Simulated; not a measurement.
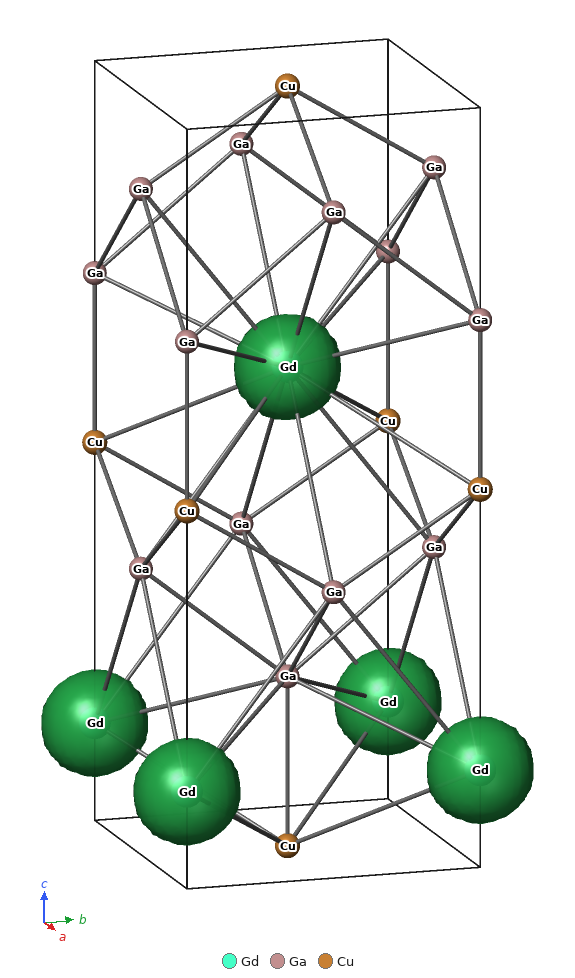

GdGa3Cu. Isosurfaces of the spin density (up minus down) at +1 (green) and −1 e/Å³ (red), seen slightly off an axis. Sticks mark near contacts.

Space group I4mm; spin-polarised.

Computed with DFT PBEsol, scalar-relativistic, plane waves, PAW.

In a PAW calculation such maps are meaningful between the atoms, not at the nuclei.

```cif
data_structure
_symmetry_space_group_name_H-M 'P 1'
_symmetry_Int_Tables_number 1
_cell_length_a 4.0951
_cell_length_b 4.0951
_cell_length_c 10.4081
_cell_angle_alpha 90.000
_cell_angle_beta 90.000
_cell_angle_gamma 90.000
_cell_volume 174.54
loop_
_atom_site_label
_atom_site_type_symbol
_atom_site_fract_x
_atom_site_fract_y
_atom_site_fract_z
_atom_site_occupancy
Gd1 Gd 0.00000 0.00000 0.12792 1
Gd2 Gd 0.50000 0.50000 0.62792 1
Ga1 Ga 0.00000 0.50000 0.37634 1
Ga2 Ga 0.50000 0.00000 0.87634 1
Ga3 Ga 0.50000 0.00000 0.37634 1
Ga4 Ga 0.00000 0.50000 0.87634 1
Ga5 Ga 0.00000 0.00000 0.72046 1
Ga6 Ga 0.50000 0.50000 0.22046 1
Cu1 Cu 0.00000 0.00000 0.49756 1
Cu2 Cu 0.50000 0.50000 0.99756 1
```

Where is the spin, and how is it ordered?

The largest spin moments sit on Gd: +7.0 μB (×2) in one cell of 10 atoms: parallel main moments, as the calculation's own cell holds one site of this kind. The cell of the calculation (5 atoms) carries 7.0 μB of net spin moment. Only one sign reaches the isovalue.

Time and hardware: the PBEsol cell relaxation behind this (5 atoms in its input) took 83 s of wall time on 8 threads of Arm Neoverse V2, with a peak memory of 1 GiB. Launch command: `dft run input.yaml --threads 8 --pin off --max-ram 14336MiB --backend cpu --events-out ev --progress --plain --runs-dir out`. The host was shared, and the program was a development build.
